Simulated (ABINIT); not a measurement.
## Electronic structure of HfO$_{2}$ in real space

Input file:

```
# Pseudopotentials
pp_dirpath "./"
pseudos "72_Hf_12_2.3_3.0_pbe_n_v1.0.psp8, 08_O_6_1.2_1.4_pbe_n_v1.0.psp8"

# Structure
acell 6.8348581746 6.8348581746 6.8348581746
rprim
     0.0000000000     0.7071067812     0.7071067812
     0.7071067812     0.0000000000     0.7071067812
     0.7071067812     0.7071067812     0.0000000000
ntypat 2
znucl 72 8
natom 3
typat 1 2 2
xred
     0.0000000000     0.0000000000     0.0000000000
     0.7500000000     0.7500000000     0.7500000000
     0.2500000000     0.2500000000     0.2500000000

# Plane-wave basis
ecut 35.0

# k points
kptopt 1
ngkpt 6 6 6
nshiftk 1
shiftk 0.0 0.0 0.0

# Exchange and correlation
ixc -402
fockdownsampling 2 2 2

# Bands and occupations
nband 16
occopt 3
tsmear 0.05 eV

# SCF cycle
nstep 60
toldfe 1.0e-7

# Output
iomode 3
prtwf 0
prteig 0
prtebands 0
prtden 1
prtvha 1
prtvclmb 1
prtpot 1
prtelf 1
```

Run with:

```sh
mpirun --bind-to none -np 4 abinit run.abi > log 2>&1
```

Below, planes, directions and counts refer to the conventional cell (a = 5.12 Å, b = 5.12 Å, c = 5.12 Å, α = 90.00°, β = 90.00°, γ = 90.00°).

Space group Fm-3m.

Theory: Kohn-Sham DFT of a periodic cell, B3LYP, SPMS NC PBE v1.0 (ABINIT 10.8.3).

The density is the valence pseudo-density of a pseudopotential calculation; it isn't the true density close to the nuclei.

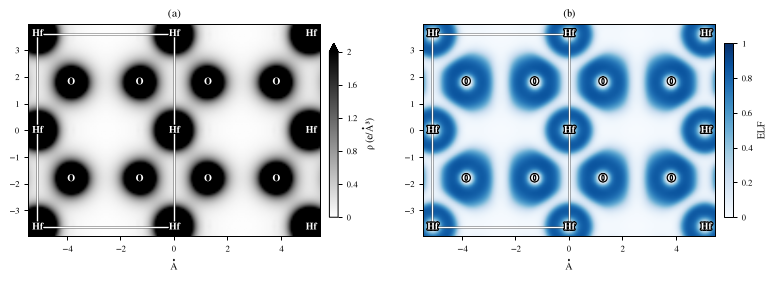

Figure 1. (a) valence charge density (pseudo); (b) electron localisation function on the (101) plane of the conventional cell.

### Interpret the plot.

- The plane passes through Hf and O nuclei.
- Hf–O (2.21 Å): the density is about 0.49 e/Å³ at the midpoint; the ELF peaks at about 0.85 in the valence shell of O, 0.6 Å from its nucleus, and drops to about 0.15 between the two atoms: no shared electron pair shows on this line.
- Between the atoms the lowest density in this plane is 0.02 e/Å³.
- The features right at Hf lie inside the core regions, where the map follows smoothed inner orbitals and isn't to be read closely.

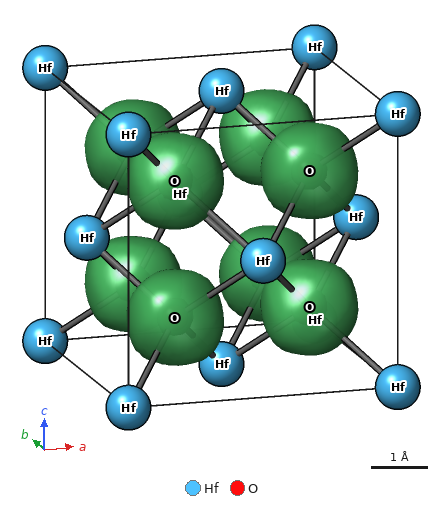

Figure 2. Isosurface of the electron localisation function at 0.65 (green), seen slightly off an axis. Only the valence region is drawn (cores and ρ < 0.01 e/Å³ removed). Sticks mark near contacts.

### Identify the bonds, lone pairs and shells in this picture.

The ELF exceeds this value in eight regions wrapped around O (the valence shell of each), counted in one cell of 12 atoms. Regions shared between cells count once.

### Does the calculation give a band gap?

It is gapped, with a Kohn–Sham gap of 5.7 eV on the k-point mesh (the band edges may lie off the mesh, which would make the gap smaller).

Run time: the B3LYP single point behind this (3 atoms in its input) needed 16 min on 4 MPI ranks of Arm Neoverse V2. The host was shared with other jobs.
